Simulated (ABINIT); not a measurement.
# AgBr: electron bands

AgBr in the cubic space group F4̄3m; a = 6.240 Å. The bands below were calculated in ABINIT with the LDA functional (a plane-wave cutoff of 1061 eV). Dots are the computed points. Zero is the top of the valence band.

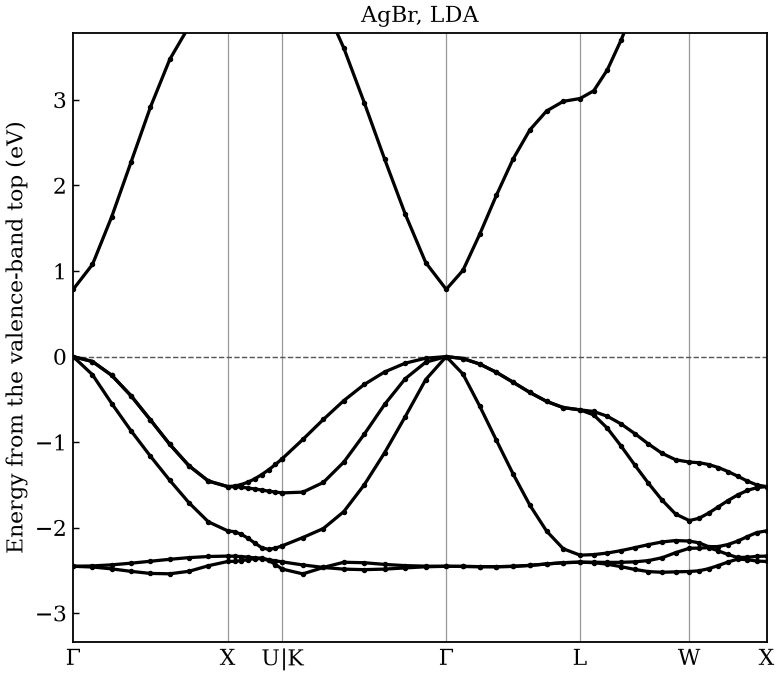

Both band edges lie at Γ on this path. The smallest gap on the path, 0.79 eV, is a vertical one to within 0.01 eV. The top valence bands (5 of them) reach down to −2.5 eV. Gaps from LDA tend to fall short of measured ones, often by a third or more. Spin–orbit coupling isn't included. AgBr normally takes another structure (Fm3̄m).

Wall times in the study that this comes from, which may hold more runs than are used here (ABINIT, LDA, AgBr, 2 atoms, cutoff 39 Ha), all on 4 MPI ranks of Arm Neoverse V1, shared host:

| run | k-mesh | wall time |
| --- | --- | --- |
| SCF | 6×6×6 | 14 s |
| bands | – | 18 s |

Each time is that of one step. Some steps read the files of earlier runs, which need not all be listed here.
